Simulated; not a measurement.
# HfB4C: a trial structure relaxed, part 4 of 4

The task: take a trial cell of HfB4C to zero force and stress.

DFT PBE, scalar-relativistic, plane waves, PAW.

### 7 Relaxation repeated from the relaxed cell

input.yaml

```yaml
crystal:
  lattice:
    - [3.0474398724, 0.0, 0.0]
    - [-1.5237199362, 2.639160346, 0.0]
    - [0.0, 0.0, 6.6756687277]
  atoms:
    - { symbol: Hf, position: [0.0, 0.0, 0.0] }
    - { symbol: B, position: [0.0, 0.0, 0.6523422996] }
    - { symbol: B, position: [0.6666666667, 0.3333333333, 0.7305683603] }
    - { symbol: B, position: [0.6666666667, 0.3333333333, 0.2694316397] }
    - { symbol: B, position: [0.0, 0.0, 0.3476577004] }
    - { symbol: C, position: [0.6666666667, 0.3333333333, 0.5] }
basis:
  ecutwfc: 420
kpoints:
  mp_grid: { grid: [12, 12, 6] }
hamiltonian:
  xc: pbe
scf:
  occupations: { method: gaussian, width: 0.1 }
output:
  forces: true
  stress: true
  eigenvalues: true
  write_density: true
  write_potential: true
  elf: true
  volumetric_format: npy
relax:
  adjacent_minimum: "off"
  f_tol: 0.01
  max_steps: 80
  cell: { stress_tol: 0.05 }
```

On the command line:

```console
$ dft run input.yaml --threads 1 --pin off --max-ram 2560MiB --backend cpu --events-out ev --progress --plain --runs-dir out
```

What it wrote:

```text
Warning: RAYON_NUM_THREADS=1 ignored (pool sized by the plan → 1); use --threads N
[... 10 set-up lines as earlier in the session ...]
Crystal: 6 atoms, lattice volume = 53.690 Å³
Basis set: ecut = 420 eV, 1019 PW (Γ), exchange–correlation on 48×48×90 points (8 copies of the dense FFT grid, shifted against one another)
Bands: 27, of which v1, the nominal top of the filled ones, is band 21 counted from 1 (20 counted from 0)
[... 2 set-up lines as earlier in the session ...]
k-points: 76 of 864 (time reversal used)
[... 10 set-up lines as earlier in the session ...]
SCF iter   1: F=—  HF=-16594.048225 eV  |F-HF|=—  |Δ(HF+E_count)|=         —  Δρ=1.01e-2  dr2=2.30e-1  ethr=1.77e-3  ⟨swp⟩=5.1  Hψ=8066  notcnv=0
preconditioner: auto → Kerker (q_TF=auto, 2.619 Å⁻¹)  [metal: Δε(μ)=0.038 eV  Ē_g=15.076 eV  σ=0.100 eV  W_gap=0.21  n_scr=22 (ndim 8)  ℏωp=32.1 eV  f_vac=0.000  D(μ)=0.76/eV (n_scr^D=2)]
SCF iter   2: F=—  HF=-16594.025246 eV  |F-HF|=—  |Δ(HF+E_count)|=   2.30e-2  Δρ=5.11e-3  dr2=5.43e-2  ethr=5.48e-4  ⟨swp⟩=1.0  Hψ=2660  notcnv=0  defer=2
SCF iter   3: F=—  HF=-16594.018706 eV  |F-HF|=—  |Δ(HF+E_count)|=   6.54e-3  Δρ=1.52e-3  dr2=2.75e-3  ethr=1.29e-4  ⟨swp⟩=2.0  Hψ=2937  notcnv=0  defer=2
SCF iter   4: F=—  HF=-16594.016801 eV  |F-HF|=—  |Δ(HF+E_count)|=   1.91e-3  Δρ=9.42e-4  dr2=5.73e-4  ethr=6.54e-6  ⟨swp⟩=2.0  Hψ=3530  notcnv=0  defer=2
SCF iter   5: F=—  HF=-16594.016714 eV  |F-HF|=—  |Δ(HF+E_count)|=   8.73e-5  Δρ=1.95e-4  dr2=5.45e-5  ethr=1.36e-6  ⟨swp⟩=2.0  Hψ=3460  notcnv=0  defer=2
SCF iter   6: F=—  HF=-16594.016715 eV  |F-HF|=—  |Δ(HF+E_count)|=   6.85e-7  Δρ=7.42e-5  dr2=3.48e-6  ethr=1.30e-7  ⟨swp⟩=2.1  Hψ=3491  notcnv=0  defer=26
SCF iter   7: F=—  HF=-16594.016716 eV  |F-HF|=—  |Δ(HF+E_count)|=   1.33e-6  Δρ=2.76e-5  dr2=1.05e-6  ethr=8.28e-9  ⟨swp⟩=2.0  Hψ=3485  notcnv=0  defer=30
SCF iter   8: F=—  HF=-16594.016716 eV  |F-HF|=—  |Δ(HF+E_count)|=   1.74e-7  Δρ=9.29e-6  dr2=4.56e-8  ethr=2.38e-10  ⟨swp⟩=10.7  Hψ=14567  notcnv=0
SCF iter   9: F=-16594.016716 eV  HF=-16594.016716 eV  |F-HF|=4.28e-9  |Δ(HF+E_count)|=   1.47e-8  Δρ=3.93e-6  dr2=1.25e-8  ethr=1.09e-10  ⟨swp⟩=7.3  Hψ=11686  notcnv=0
SCF 1 converged in 9 iterations: F = -16594.016716 eV  dr2 = 1.25e-8
relax step   1: F+E_penalty+E_count = -16594.01671629 eV  Δ(F+E_penalty+E_count) = +0.000e0 eV  max|allowed force component| = 5.809e-2 eV/Å  Δτ_max = 0.0000 Å  P = -0.132 GPa  Ω = 53.690 Å³  (9 SCF iters, dr2 threshold 1.00e-7 eV, accepted)
Crystal: 6 atoms, lattice volume = 53.627 Å³
[... 2 set-up lines as earlier in the session ...]
iter 1 solved again at ethr=2.29e-6 eV; its pass at ethr=3.10e-3 eV (dr2=9.62e-4 eV) is discarded
SCF iter   1: F=—  HF=-16594.017390 eV  |F-HF|=—  |Δ(HF+E_count)|=         —  Δρ=7.01e-4  dr2=9.66e-4  ethr=2.29e-6  ⟨swp⟩=1.0  Hψ=8639  notcnv=0
preconditioner: auto → Kerker (q_TF=auto, 2.619 Å⁻¹)  [metal: Δε(μ)=0.005 eV  Ē_g=15.187 eV  σ=0.100 eV  W_gap=0.03  n_scr=22 (ndim 8)  ℏωp=32.1 eV  f_vac=0.000  D(μ)=0.91/eV (n_scr^D=2)]
SCF iter   2: F=—  HF=-16594.017300 eV  |F-HF|=—  |Δ(HF+E_count)|=   8.96e-5  Δρ=3.42e-4  dr2=2.09e-4  ethr=2.29e-6  ⟨swp⟩=1.0  Hψ=2052  notcnv=0
SCF iter   3: F=—  HF=-16594.017267 eV  |F-HF|=—  |Δ(HF+E_count)|=   3.35e-5  Δρ=6.68e-5  dr2=6.51e-6  ethr=4.97e-7  ⟨swp⟩=1.7  Hψ=2706  notcnv=0
SCF iter   4: F=—  HF=-16594.017264 eV  |F-HF|=—  |Δ(HF+E_count)|=   2.73e-6  Δρ=4.32e-5  dr2=1.44e-6  ethr=1.41e-9  ⟨swp⟩=11.1  Hψ=18234  notcnv=0
SCF iter   5: F=-16594.017264 eV  HF=-16594.017264 eV  |F-HF|=5.85e-8  |Δ(HF+E_count)|=   4.11e-7  Δρ=1.61e-5  dr2=2.30e-7  ethr=1.41e-9  ⟨swp⟩=9.2  Hψ=14036  notcnv=0
SCF 2 converged in 5 iterations: F = -16594.017264 eV  dr2 = 2.30e-7
  Residual-converged pass: ⟨swp⟩=1.0  Hψ=2357  notcnv=0  max |occ|·‖R‖ = 7.1e-9 eV (tolerance 1.0e-8 eV)  dr2=2.30e-7  dr2_onsite=4.91e-9  max |Δocc| = 8.6e-11
relax step   2: F+E_penalty+E_count = -16594.01726357 eV  Δ(F+E_penalty+E_count) = -5.473e-4 eV  max|allowed force component| = 5.029e-2 eV/Å  Δτ_max = 0.0016 Å  P = -0.023 GPa  Ω = 53.627 Å³  energy of the carried Pulay correction = +1.082e-4 eV  (5 SCF iters, dr2 threshold 5.91e-7 eV, accepted)
Crystal: 6 atoms, lattice volume = 53.528 Å³
iter 1 solved again at ethr=1.50e-5 eV; its pass at ethr=3.10e-3 eV (dr2=6.29e-3 eV) is discarded
SCF iter   1: F=—  HF=-16594.019244 eV  |F-HF|=—  |Δ(HF+E_count)|=         —  Δρ=2.36e-3  dr2=6.36e-3  ethr=1.50e-5  ⟨swp⟩=1.0  Hψ=8920  notcnv=0
preconditioner: auto → Kerker (q_TF=auto, 2.620 Å⁻¹)  [metal: Δε(μ)=0.043 eV  Ē_g=15.181 eV  σ=0.100 eV  W_gap=0.23  n_scr=22 (ndim 8)  ℏωp=32.1 eV  f_vac=0.000  D(μ)=0.84/eV (n_scr^D=2)]
SCF iter   2: F=—  HF=-16594.018527 eV  |F-HF|=—  |Δ(HF+E_count)|=   7.18e-4  Δρ=1.25e-3  dr2=1.43e-3  ethr=1.50e-5  ⟨swp⟩=1.0  Hψ=2052  notcnv=0
SCF iter   3: F=—  HF=-16594.018286 eV  |F-HF|=—  |Δ(HF+E_count)|=   2.41e-4  Δρ=1.84e-4  dr2=2.62e-5  ethr=3.40e-6  ⟨swp⟩=2.2  Hψ=3175  notcnv=0
SCF iter   4: F=—  HF=-16594.018270 eV  |F-HF|=—  |Δ(HF+E_count)|=   1.61e-5  Δρ=1.05e-4  dr2=6.69e-6  ethr=6.24e-8  ⟨swp⟩=2.0  Hψ=3648  notcnv=0
SCF iter   5: F=-16594.018267 eV  HF=-16594.018267 eV  |F-HF|=2.91e-7  |Δ(HF+E_count)|=   2.84e-6  Δρ=3.17e-5  dr2=5.28e-7  ethr=1.41e-9  ⟨swp⟩=7.3  Hψ=14280  notcnv=0
SCF 3 converged in 5 iterations: F = -16594.018267 eV  dr2 = 5.28e-7
relax step   3: F+E_penalty+E_count = -16594.01826670 eV  Δ(F+E_penalty+E_count) = -1.003e-3 eV  max|allowed force component| = 2.420e-2 eV/Å  Δτ_max = 0.0076 Å  P = -0.092 GPa  Ω = 53.528 Å³  energy of the carried Pulay correction = +2.784e-4 eV  (5 SCF iters, dr2 threshold 5.94e-7 eV, accepted)
Crystal: 6 atoms, lattice volume = 53.501 Å³
iter 1 solved again at ethr=1.44e-7 eV; its pass at ethr=3.10e-3 eV (dr2=6.05e-5 eV) is discarded
SCF iter   1: F=—  HF=-16594.018378 eV  |F-HF|=—  |Δ(HF+E_count)|=         —  Δρ=2.84e-4  dr2=6.07e-5  ethr=1.44e-7  ⟨swp⟩=1.4  Hψ=8691  notcnv=0
preconditioner: auto → Kerker (q_TF=auto, 2.620 Å⁻¹)  [metal: Δε(μ)=0.037 eV  Ē_g=15.171 eV  σ=0.100 eV  W_gap=0.20  n_scr=22 (ndim 8)  ℏωp=32.1 eV  f_vac=0.000  D(μ)=0.88/eV (n_scr^D=2)]
SCF iter   2: F=—  HF=-16594.018366 eV  |F-HF|=—  |Δ(HF+E_count)|=   1.11e-5  Δρ=1.58e-4  dr2=2.12e-5  ethr=1.44e-7  ⟨swp⟩=1.1  Hψ=2060  notcnv=0
SCF iter   3: F=—  HF=-16594.018360 eV  |F-HF|=—  |Δ(HF+E_count)|=   6.95e-6  Δρ=2.75e-5  dr2=5.85e-7  ethr=5.05e-8  ⟨swp⟩=2.0  Hψ=3247  notcnv=0
SCF iter   4: F=—  HF=-16594.018359 eV  |F-HF|=—  |Δ(HF+E_count)|=   1.34e-7  Δρ=1.59e-5  dr2=2.47e-7  ethr=5.26e-10  ⟨swp⟩=9.7  Hψ=16744  notcnv=0
SCF iter   5: F=-16594.018359 eV  HF=-16594.018359 eV  |F-HF|=1.69e-9  |Δ(HF+E_count)|=   1.05e-7  Δρ=8.85e-6  dr2=5.73e-8  ethr=5.26e-10  ⟨swp⟩=8.5  Hψ=12627  notcnv=0
SCF 4 converged in 5 iterations: F = -16594.018359 eV  dr2 = 5.73e-8
relax step   4: F+E_penalty+E_count = -16594.01835931 eV  Δ(F+E_penalty+E_count) = -9.261e-5 eV  max|allowed force component| = 1.758e-3 eV/Å  Δτ_max = 0.0013 Å  P = +0.086 GPa  Ω = 53.501 Å³  energy of the carried Pulay correction = +3.245e-4 eV  (5 SCF iters, dr2 threshold 2.21e-7 eV, accepted)
Crystal: 6 atoms, lattice volume = 53.531 Å³
iter 1 solved again at ethr=1.39e-7 eV; its pass at ethr=3.10e-3 eV (dr2=5.82e-5 eV) is discarded
SCF iter   1: F=—  HF=-16594.018315 eV  |F-HF|=—  |Δ(HF+E_count)|=         —  Δρ=1.26e-4  dr2=5.77e-5  ethr=1.39e-7  ⟨swp⟩=1.0  Hψ=8668  notcnv=0
preconditioner: auto → Kerker (q_TF=auto, 2.620 Å⁻¹)  [metal: Δε(μ)=0.031 eV  Ē_g=15.168 eV  σ=0.100 eV  W_gap=0.17  n_scr=22 (ndim 8)  ℏωp=32.1 eV  f_vac=0.000  D(μ)=0.89/eV (n_scr^D=2)]
SCF iter   2: F=—  HF=-16594.018316 eV  |F-HF|=—  |Δ(HF+E_count)|=   1.02e-6  Δρ=6.09e-5  dr2=1.38e-5  ethr=1.37e-7  ⟨swp⟩=1.0  Hψ=2052  notcnv=0
SCF iter   3: F=—  HF=-16594.018314 eV  |F-HF|=—  |Δ(HF+E_count)|=   1.69e-6  Δρ=2.44e-5  dr2=1.15e-6  ethr=3.28e-8  ⟨swp⟩=1.7  Hψ=2714  notcnv=0
SCF iter   4: F=—  HF=-16594.018314 eV  |F-HF|=—  |Δ(HF+E_count)|=   2.78e-7  Δρ=1.63e-5  dr2=2.32e-7  ethr=2.74e-9  ⟨swp⟩=2.7  Hψ=3795  notcnv=0
SCF iter   5: F=-16594.018314 eV  HF=-16594.018314 eV  |F-HF|=8.28e-9  |Δ(HF+E_count)|=   5.88e-8  Δρ=6.13e-6  dr2=2.50e-8  ethr=6.05e-11  ⟨swp⟩=6.1  Hψ=13164  notcnv=0
SCF 5 converged in 5 iterations: F = -16594.018314 eV  dr2 = 2.50e-8
relax step   5: F+E_penalty+E_count = -16594.01831363 eV  Δ(F+E_penalty+E_count) = +4.568e-5 eV  max|allowed force component| = 2.604e-3 eV/Å  Δτ_max = 0.0002 Å  P = -0.011 GPa  Ω = 53.531 Å³  energy of the carried Pulay correction = +2.721e-4 eV  (5 SCF iters, dr2 threshold 2.54e-8 eV, accepted)
[... 1 set-up line as earlier in the session ...]
iter 1 solved again at ethr=7.28e-8 eV; its pass at ethr=3.10e-3 eV (dr2=3.06e-5 eV) is discarded
SCF iter   1: F=—  HF=-16594.018069 eV  |F-HF|=—  |Δ(HF+E_count)|=         —  Δρ=1.95e-5  dr2=4.86e-8  ethr=7.28e-8  ⟨swp⟩=3.3  Hψ=13202  notcnv=0
preconditioner: auto → Kerker (q_TF=auto, 2.620 Å⁻¹)  [metal: Δε(μ)=0.033 eV  Ē_g=15.169 eV  σ=0.100 eV  W_gap=0.19  n_scr=22 (ndim 8)  ℏωp=32.1 eV  f_vac=0.000  D(μ)=0.88/eV (n_scr^D=2)]
SCF iter   2: F=—  HF=-16594.018074 eV  |F-HF|=—  |Δ(HF+E_count)|=   4.60e-6  Δρ=1.08e-5  dr2=2.12e-8  ethr=1.16e-10  ⟨swp⟩=2.2  Hψ=3685  notcnv=0
SCF iter   3: F=—  HF=-16594.018074 eV  |F-HF|=—  |Δ(HF+E_count)|=   3.90e-8  Δρ=3.17e-6  dr2=5.80e-9  ethr=5.04e-11  ⟨swp⟩=2.0  Hψ=3070  notcnv=0
SCF iter   4: F=—  HF=-16594.018074 eV  |F-HF|=—  |Δ(HF+E_count)|=   1.79e-9  Δρ=1.48e-6  dr2=2.25e-9  ethr=1.38e-11  ⟨swp⟩=2.0  Hψ=3488  notcnv=0
SCF iter   5: F=—  HF=-16594.018074 eV  |F-HF|=—  |Δ(HF+E_count)|=  4.04e-10  Δρ=6.07e-7  dr2=1.94e-10  ethr=5.35e-12  ⟨swp⟩=2.4  Hψ=3319  notcnv=0
SCF iter   6: F=-16594.018074 eV  HF=-16594.018074 eV  |F-HF|=3.64e-12  |Δ(HF+E_count)|=  1.02e-10  Δρ=1.57e-7  dr2=1.33e-11  ethr=1.00e-12  ⟨swp⟩=5.9  Hψ=9346  notcnv=0
SCF 6 converged in 6 iterations: F = -16594.018074 eV  dr2 = 1.33e-11
relax step   6: F+E_penalty+E_count = -16594.01807381 eV  Δ(F+E_penalty+E_count) = +2.398e-4 eV  max|allowed force component| = 2.330e-3 eV/Å  Δτ_max = 0.0000 Å  P = -0.014 GPa  Ω = 53.531 Å³  stress off target by 3.29e-2 GPa  SCF on the basis re-selected at this cell (its energy is not comparable with the rows above)  (6 SCF iters)
basis re-selected at this cell: Δ(F+E_penalty+E_count) = +2.398e-4 eV, ΔP = -0.002 GPa vs the last step (what re-selecting the basis moved, of the pressure what is left beyond the Pulay correction that the steps carried, after the strain that the cell walked since its last selection, with what the two solves' SCF thresholds leave and, on support functions, any second-order correction that the steps lacked; it is no measure of the basis error at this ecutwfc). This SCF's stress stands 3.29e-2 GPa from its target on what of the cell is left free (relax.cell.stress_tol is 5.00e-2 GPa) and its largest allowed force component is 2.33e-3 eV/Å (relax.f_tol is 1.00e-2 eV/Å): within both
SCF converged after 6 iterations
Free energy (F): -16594.018074 eV
Harris-Foulkes:  -16594.018074 eV  (|F-HF|=3.64e-12)
Internal energy: -16594.013656 eV  (E = F + TS)
E sigma→0 (E₀):  -16594.015865 eV
Entropy (-TS):   -0.004418 eV (-0.736 meV/atom)
Fermi energy:    15.586458 eV
--- Per-component energies (eV) ---
  E_band       = 55.057847
  E_kinetic    = 709.635857
  E_local      = -7285.280010  (includes V_loc(G=0)·N_el)
  E_nonlocal   = -1171.323762
  E_hartree    = 3439.107480
  E_xc         = -477.862951
  E_vxc        = -480.194360  (∫ρ·V_xc dr)
  E_paw        = -7341.524505  (= ΣΔE_a)
  E_vpaw       = 1404.005099  (= ΣTr[D̂ρ^β])
  E_aug_tail   = -0.000008  (compensation charges beyond the density's cutoff)
  E_ewald      = -4466.765758
  E_smearing   = -0.004418  (= −TS)
  E_closure    = 0.000000  (closes the sum)
  Σ components = -16594.018074   (vs F -16594.018074, Δ=0.00e0)
--- Forces (eV/Å), atoms counted from 1 ---
  atom   1  Hf     0.00000000     0.00000000     0.00000000
  atom   2  B      0.00000000    -0.00000000    -0.00164945
  atom   3  B      0.00000000     0.00000000    -0.00232971
  atom   4  B     -0.00000000     0.00000000     0.00232971
  atom   5  B      0.00000000    -0.00000000     0.00164945
  atom   6  C      0.00000000     0.00000000     0.00000000
  max |Σ_I F_I| component: 4.73e-17 eV/Å
--- Stress (GPa, compression-positive) ---
       -0.032910       0.000000       0.000000
        0.000000      -0.032910       0.000000
        0.000000       0.000000       0.025194
  P = ⅓ Tr σ = -0.0135 GPa (-0.135 kbar)
--- Band table (eV; the first three rows and the last of 76) ---
  k-point 0: bands = ["-45.7437", "-14.7095", "-14.0358", "-14.0358", "-2.5217", "2.3806", "4.2503", "4.3181", "4.3187", "4.3187", "4.3653", "4.3653", "4.3880", "5.7290", "10.7468", "11.1523", "11.1523", "11.7373", "14.8669", "14.8669", "15.2499", "16.8517", "16.8517", "18.2230", "18.2230", "20.1391", "20.9037"]
  k-point 1: bands = ["-45.7437", "-14.7096", "-14.0358", "-14.0358", "-2.5042", "2.2326", "4.2520", "4.3156", "4.3187", "4.3187", "4.3654", "4.3654", "4.3880", "6.0719", "10.1464", "11.1413", "11.1413", "12.1291", "14.9053", "14.9053", "15.2447", "16.9404", "16.9404", "18.0761", "18.0761", "19.8959", "20.9768"]
  k-point 2: bands = ["-45.7437", "-14.7098", "-14.0358", "-14.0358", "-2.4681", "1.9772", "4.2541", "4.3127", "4.3186", "4.3186", "4.3655", "4.3655", "4.3880", "6.9111", "9.1073", "11.1200", "11.1200", "12.5591", "14.9842", "14.9842", "15.2330", "17.1743", "17.1743", "17.7761", "17.7761", "19.5433", "20.5721"]
  k-point 75: bands = ["-45.6620", "-14.7153", "-14.6883", "-14.5103", "0.5646", "4.2138", "4.2837", "4.2938", "4.3212", "4.3236", "4.3368", "4.3565", "4.4642", "5.0497", "6.2847", "7.6728", "10.0059", "10.6156", "11.9346", "12.0678", "13.6771", "16.4051", "18.2220", "19.2148", "19.9250", "20.5085", "21.0459"]
--- Relaxed structure (5 steps of the walk, 5 accepted, 1 SCFs on fresh bases) ---
  F+E_penalty+E_count = -16594.01807381 eV   max|allowed force component| = 2.330e-3 eV/Å   (the final SCF, on the basis selected at the relaxed cell)
  cell:  # Å, volume = 53.5313 Å³
    - [3.0386680361536214, 0.0, 2.5929400798768143e-34]
    - [-1.5193340180768107, 2.6315637129768072, -3.669088854447068e-21]
    - [3.408029637102821e-34, -9.280838794766392e-21, 6.694382593270493]
  atoms:
    - { symbol: Hf, position: [-3.7007434155248937e-17, 1.2506868197290122e-32, 8.120551039229463e-20] }
    - { symbol: B, position: [-3.696956464261031e-17, 7.573902527725623e-20, 0.6539604978690202] }
    - { symbol: B, position: [0.6666666666666666, 0.33333333333333337, 0.7306160224873142] }
    - { symbol: B, position: [0.6666666666666666, 0.33333333333333337, 0.26938397751268583] }
    - { symbol: B, position: [-3.704530366788757e-17, -7.573902527725344e-20, 0.3460395021309798] }
    - { symbol: C, position: [0.6666666666666666, 0.33333333333333337, 0.5] }
```

It took 73 s on 1 thread of Intel Xeon at 2.70GHz, shared host; peak memory 0.42 GiB.

Relaxation path:

| step | energy from step 1 (eV/cell) | largest force component (eV/Å) | pressure (GPa) | volume (Å³) |
| --- | --- | --- | --- | --- |
| 1 | 0.0000 | 0.0581 | -0.13 | 53.69 |
| 2 | -0.0005 | 0.0503 | -0.02 | 53.63 |
| 3 | -0.0016 | 0.0242 | -0.09 | 53.53 |
| 4 | -0.0016 | 0.0018 | 0.09 | 53.50 |
| 5 | -0.0016 | 0.0026 | -0.01 | 53.53 |
| 6 | -0.0014 | 0.0023 | -0.01 | 53.53 |

Step 1 is the start. Step 6 repeats the geometry before it on a plane-wave basis chosen anew for that cell, so its energy need not be comparable with the rows above.

|  | before | after | change |
| --- | --- | --- | --- |
| a (Å) | 3.047 | 3.039 | -0.3 % |
| b (Å) | 3.047 | 3.039 | -0.3 % |
| c (Å) | 6.676 | 6.694 | +0.3 % |
| volume (Å³/atom) | 8.95 | 8.92 | -0.3 % |
| shortest distance (Å) | 1.539 | 1.544 | +0.3 % |
| space group (0.01 Å) | P-6m2 | P-6m2 | same |

Forces and stress were held to the start's 12 operations: a distortion of lower symmetry was not tested.

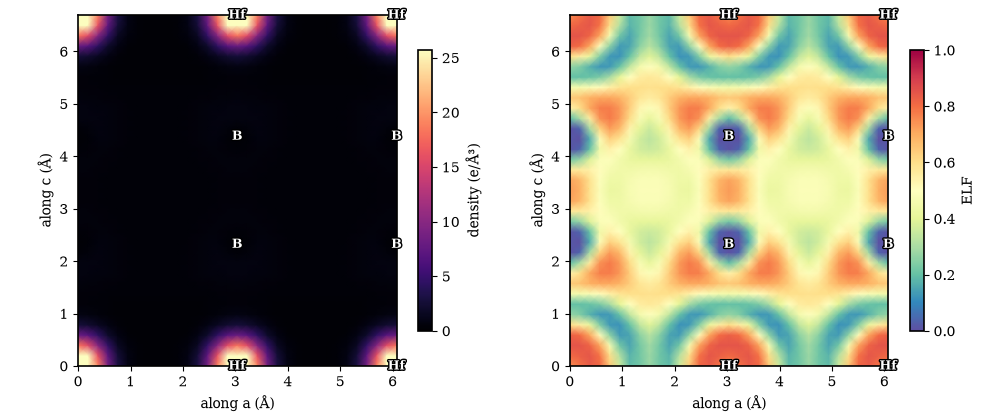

Density (left) and ELF (right) in a lattice plane of the grid's cell (edges 3.04 and 6.69 Å, at 0.000 of the third edge), which holds Hf and B. Only atoms in the plane are labelled; the density scale stops at 25.70 e/Å³. Both are smooth fields of the valence electrons: close to the nuclei they are not physical.

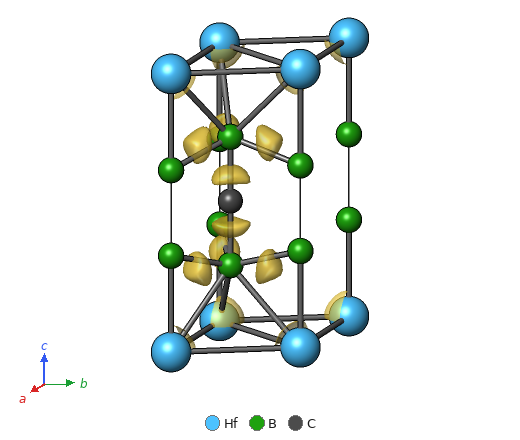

Surface of ELF = 0.80, drawn in one cell.

The highest ELF values outside the cores: 0.87 on the B–B line, 0.9 Å from B; 0.86 on the C–B line, 0.6 Å from C; 0.79 beside B, off the lines to its neighbours, 0.8 Å from B.

### 8 Variant: xc revpbe, occupations.method cold, occupations.width 0.005, scf.algorithm density_mixing, ecutwfc left out

input.yaml

```yaml
crystal:
  lattice:
    - [3.0386680362, 0.0, 0.0]
    - [-1.5193340181, 2.631563713, 0.0]
    - [0.0, 0.0, 6.6943825933]
  atoms:
    - { symbol: Hf, position: [0.0, 0.0, 0.0] }
    - { symbol: B, position: [0.0, 0.0, 0.6539604979] }
    - { symbol: B, position: [0.6666666667, 0.3333333333, 0.7306160225] }
    - { symbol: B, position: [0.6666666667, 0.3333333333, 0.2693839775] }
    - { symbol: B, position: [0.0, 0.0, 0.3460395021] }
    - { symbol: C, position: [0.6666666667, 0.3333333333, 0.5] }
kpoints:
  mp_grid: { grid: [12, 12, 6] }
hamiltonian:
  xc: revpbe
scf:
  occupations: { method: cold, width: 0.005 }
  algorithm: density_mixing
output:
  forces: true
  eigenvalues: true
  stress: true
```

On the command line:

```console
$ dft run input.yaml --threads 1 --pin off --max-ram 2560MiB --backend cpu --events-out ev --progress --plain --runs-dir out
```

What it wrote, cut to the lines that bear on the results:

```text
Warning: RAYON_NUM_THREADS=1 ignored (pool sized by the plan → 1); use --threads N
[...]
[... 4 set-up lines as earlier in the session ...]
Functional definition: revPBE
[...]
Crystal: 6 atoms, lattice volume = 53.531 Å³
[...]
  atom   3  B     -0.00000000    -0.00000000     0.10815931
  atom   4  B     -0.00000000    -0.00000000    -0.10815931
  atom   5  B      0.00000000     0.00000000     0.02587934
  atom   6  C      0.00000000    -0.00000000     0.00000000
[...]
--- Stress (GPa, compression-positive) ---
        2.604038       0.000000       0.000000
        0.000000       2.604038       0.000000
        0.000000       0.000000       3.594688
  P = ⅓ Tr σ = 2.9343 GPa (29.343 kbar)
--- Band table (eV; the first three rows and the last of 76) ---
[... band rows left out ...]
[...]
```

Run time: 12 s. Hardware: 1 thread of Intel Xeon at 2.70GHz, shared host; peak memory 0.39 GiB.

```
    run     ending   energy change  pressure (GPa)  gap (eV)  force (eV/Å)  cycles  time
 step 7  converged               -             0.0      0.00          0.00       -  73 s
variant  converged  not comparable             2.9      0.00          0.11       9  12 s
```

Total energies don't compare across a change of functional; the pressure goes from 0.0 to 2.9 GPa and the largest force goes from 0.00 to 0.11 eV/Å. The smearing changed too.

### 9 What came out

This closing draws on all 4 parts. Changes of volume or cell count from the first structure of part 1.

| quantity | value |
| --- | --- |
| symmetry at the end (tolerance 0.05 Å) | space group P-6m2 (No. 187) |
| conventional cell | a = 3.039 Å, b = 3.039 Å, c = 6.694 Å, α = 90.00°, β = 90.00°, γ = 120.00° |
| volume | 8.92 Å³/atom |
| energy over the elements | +0.32 eV/atom |
| gap on the mesh | none (metal) |

The space group P-6m2 (No. 187) is kept, and the volume per atom shrinks by 4.0 % from the first guess. The formation energy is positive, so the separate elements lie lower. No finished test with a distortion of lower symmetry is shown, so the end may be a saddle point. These runs have no spin-orbit coupling; with Hf it would split and shift bands.
